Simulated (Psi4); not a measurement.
# CO2 (carbon dioxide) at HF/cc-pVTZ

What is the vertical ionisation energy of CO2 (carbon dioxide) at HF/cc-pVTZ? 

The results are computed with Psi4 1.11.

2 further runs of the same task are left out: 2 set aside as unsound or not needed.

**What was measured.**

NIST CCCBDB quotes, for the gas: vertical ionisation energy 13.78 eV.

How close the calculation comes is told below.

**1. The molecule**

The species is CO2 (3 atoms), meant as a singlet with charge 0. SMILES: `O=C=O`. The shape is that of a PBE0-D4/def2-TZVP optimisation.

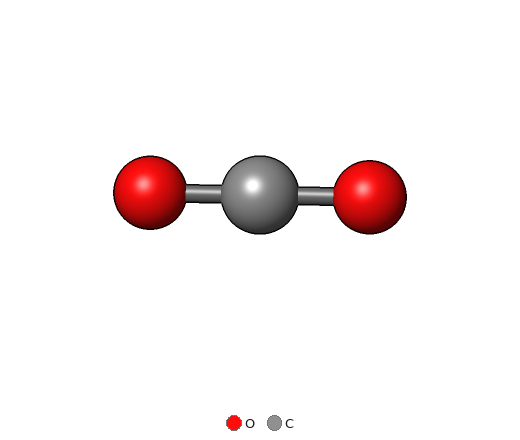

The structure, seen from a chosen angle (oxygen red, carbon grey).

**2. Energy and forces at HF/cc-pVTZ**

Input file input.json:

```json
{
  "schema_name": "qcschema_input",
  "schema_version": 1,
  "molecule": {
    "schema_name": "qcschema_molecule",
    "schema_version": 2,
    "symbols": ["O", "C", "O"],
    "geometry": [0.70226002, -2.06339196, 0.16673054, 0.00022677, 9.449e-05, 0.00013228, -0.70250569, 2.06329747, -0.16684392],
    "molecular_charge": 0,
    "molecular_multiplicity": 1,
    "fix_symmetry": "c1"
  },
  "driver": "gradient",
  "model": {
    "method": "scf",
    "basis": "cc-pVTZ"
  },
  "keywords": {
    "reference": "rhf",
    "puream": true,
    "e_convergence": 1e-09,
    "d_convergence": 1e-08,
    "scf_type": "pk",
    "scf_properties": ["MAYER_INDICES", "WIBERG_LOWDIN_INDICES", "LOWDIN_CHARGES"]
  }
}
```

Run with:

```
$ psi4 --qcschema input.json -n 1 --memory 1600MB
```

stdout:

```text
[...]
  Running in c1 symmetry.
[...]
  Nuclear repulsion =   58.554711799711953
[...]
  Multiplicity = 1
[...]
  Nalpha       = 11
  Nbeta        = 11
[...]
    Number of basis functions: 90
[...]
   @RHF iter   1:  -187.62574099071912   -7.56515e-01   5.54084e-03 ADIIS/DIIS
[...]
   @RHF iter  10:  -187.70791167081069   -1.08002e-12   4.85612e-09 DIIS
[...]
    Orbital Energies [Eh]
    ---------------------
    Doubly Occupied:
       1A    -20.648291     2A    -20.648244     3A    -11.456152
       4A     -1.531236     5A     -1.478214     6A     -0.798175
       7A     -0.741872     8A     -0.715216     9A     -0.715216
      10A     -0.542654    11A     -0.542654
[...]
  @RHF Final Energy:  -187.70791167081069
   => Energetics <=
    Nuclear Repulsion Energy =             58.5547117997119528
    One-Electron Energy =                -372.8894013670206959
    Two-Electron Energy =                 126.6267778964980124
    Total Energy =                       -187.7079116708106881
[...]
 Multipole Moments:
 ------------------------------------------------------------------------------------
     Multipole            Electronic (a.u.)      Nuclear  (a.u.)        Total (a.u.)
 ------------------------------------------------------------------------------------
 L = 1.  Multiply by 2.5417464519 to convert [e a0] to [Debye]
 Dipole X            :          0.0002916           -0.0000006            0.0002911
 Dipole Y            :          0.0001213           -0.0000002            0.0001211
 Dipole Z            :          0.0000000            0.0000000            0.0000000
 Magnitude           :                                                    0.0003153
[...]
  -Total Gradient:
     Atom            X                  Y                   Z
    ------   -----------------  -----------------  -----------------
       1        0.016068458055    -0.047510773125    -0.000000000000
       2        0.000086397613     0.000042928864     0.000000000000
       3       -0.016154855668     0.047467844261     0.000000000000
[...]
```

The result, in JSON:

```text
{
 "driver": "gradient",
 "model": {
  "method": "scf",
  "basis": "cc-pVTZ"
 },
 "success": true,
 "return_result": [0.016068458054823598, -0.04751077312490137, -1.0879933886661922e-13, 8.63976132238262e-05, 4.29288639432639e-05, 6.276908774682728e-16, -0.01615485566820113, 0.04746784426080297, 1.0817164798993624e-13],
 "properties": {
  "calcinfo_nbasis": 90,
  "calcinfo_nmo": 90,
  "calcinfo_nalpha": 11,
  "calcinfo_nbeta": 11,
  "calcinfo_natom": 3,
  "nuclear_repulsion_energy": 58.55471179971195,
  "return_energy": -187.7079116708107,
  "return_gradient": [0.016068458054823598, -0.04751077312490137, -1.0879933886661922e-13, 8.63976132238262e-05, 4.29288639432639e-05, 6.276908774682728e-16, -0.01615485566820113, 0.04746784426080297, 1.0817164798993624e-13],
  "scf_one_electron_energy": -372.8894013670207,
  "scf_two_electron_energy": 126.62677789649801,
  "scf_dipole_moment": [0.00029108872418198706, 0.00012110309215579429, 7.768194460795956e-16],
  "scf_total_energy": -187.7079116708107,
  "scf_total_gradient": [0.016068458054823598, -0.04751077312490137, -1.0879933886661922e-13, 8.63976132238262e-05, 4.29288639432639e-05, 6.276908774682728e-16, -0.01615485566820113, 0.04746784426080297, 1.0817164798993624e-13],
  "scf_iterations": 10
 }
}
```

Wall time 5.1 s (1 thread of Intel Xeon 6975P-C (Granite Rapids), shared host); peak memory 0.34 GiB.

**3. The doublet cation: the energy at UHF/cc-pVTZ**

Input file run.py:

```python
import psi4

psi4.set_memory(1600000000)
psi4.set_num_threads(1)
psi4.core.set_output_file('psi4.out', False)

m = psi4.geometry("""
1 2
O      0.70226002    -2.06339196     0.16673054
C      0.00022677     0.00009449     0.00013228
O     -0.70250569     2.06329747    -0.16684392
units bohr
symmetry c1
""")

psi4.set_options(dict(reference='uhf', puream=True, e_convergence=1e-09, d_convergence=1e-08, scf_type='pk', maxiter=100))

e = psi4.energy('hf/cc-pVTZ')
print(f'hf/cc-pVTZ energy: {e:.10f} Eh')
```

Run with:

```
$ python run.py
```

psi4.out:

```text
[...]
  Running in c1 symmetry.
[...]
  Nuclear repulsion =   58.554711799711953
[...]
  Multiplicity = 2
[...]
  Nalpha       = 11
  Nbeta        = 10
[...]
    Number of basis functions: 90
[...]
   @UHF iter   1:  -187.13704617102417   -2.67820e-01   4.63693e-03 ADIIS/DIIS
[...]
   @UHF iter  13:  -187.25222397798328   -1.13403e-11   9.58049e-09 DIIS
[...]
   @S^2 Observed:                9.508937627E-01
[...]
    Orbital Energies [Eh]
    ---------------------
    Alpha Occupied:
       1A    -21.089754     2A    -21.089716     3A    -11.792540
       4A     -1.946509     5A     -1.912217     6A     -1.184977
       7A     -1.143053     8A     -1.139782     9A     -1.094277
      10A     -1.036950    11A     -0.960628
    Alpha Virtual:
      12A     -0.130853    13A     -0.120437    14A     -0.104391
      15A      0.094628    16A      0.134857    17A      0.136528
      18A      0.232273    19A      0.386428    20A      0.406123
      21A      0.427893    22A      0.442986    23A      0.454787
      24A      0.455732    25A      0.625766    26A      0.650243
[...]
  @UHF Final Energy:  -187.25222397798328
   => Energetics <=
    Nuclear Repulsion Energy =             58.5547117997119528
    One-Electron Energy =                -364.4474214485868515
    Two-Electron Energy =                 118.6404856708915787
    Total Energy =                       -187.2522239779833058
  UHF NO Occupations:
  HONO-2 :    9  A 1.9971976
  HONO-1 :   10  A 1.9018665
[...]
 Multipole Moments:
 ------------------------------------------------------------------------------------
     Multipole            Electronic (a.u.)      Nuclear  (a.u.)        Total (a.u.)
 ------------------------------------------------------------------------------------
 L = 1.  Multiply by 2.5417464519 to convert [e a0] to [Debye]
 Dipole X            :          0.0002443           -0.0000006            0.0002438
 Dipole Y            :          0.0000703           -0.0000002            0.0000701
 Dipole Z            :          0.0000000            0.0000000            0.0000000
 Magnitude           :                                                    0.0002537
[...]
```

The script printed:

```text
hf/cc-pVTZ energy: -187.2522239780 Eh
```

Run time: 2.5 s. Hardware: 1 thread of Intel Xeon 6975P-C (Granite Rapids), shared host; peak memory 0.34 GiB.

**4. Summary of results**

At HF/cc-pVTZ:

| quantity | value |
| --- | --- |
| singlet CO2: total energy | -187.70791 Eh |
| singlet CO2: dipole moment | 0.00 D |
| singlet CO2: HOMO energy | -14.77 eV |
| singlet CO2: LUMO energy | 4.78 eV |
| singlet CO2: HOMO–LUMO gap | 19.55 eV |
| singlet CO2: largest force on an atom | 2.579 eV/Å |
| doublet cation: total energy | -187.25222 Eh |
| doublet cation: HOMO energy (highest over α and β) | -24.65 eV |
| doublet cation: LUMO energy (lowest over α and β) | -10.27 eV |
| doublet cation: ⟨S²⟩ | 0.951 |
| vertical ionisation energy (to the doublet cation) | 12.400 eV |

What this shows: The vertical ionisation energy comes to 12.40 eV (286 kcal/mol). The largest force (singlet CO2) is 2.58 eV/Å: the shape isn't a stationary point for this species at this level. The negative HOMO energy of the first species, 14.77 eV, lies 2.37 eV above that difference. The measured vertical value is 13.78 eV (NIST CCCBDB): this level is 1.38 eV (10 %) too low. ⟨S²⟩ (doublet cation) is 0.95 where a pure doublet has 0.75: the reference is spin-contaminated.
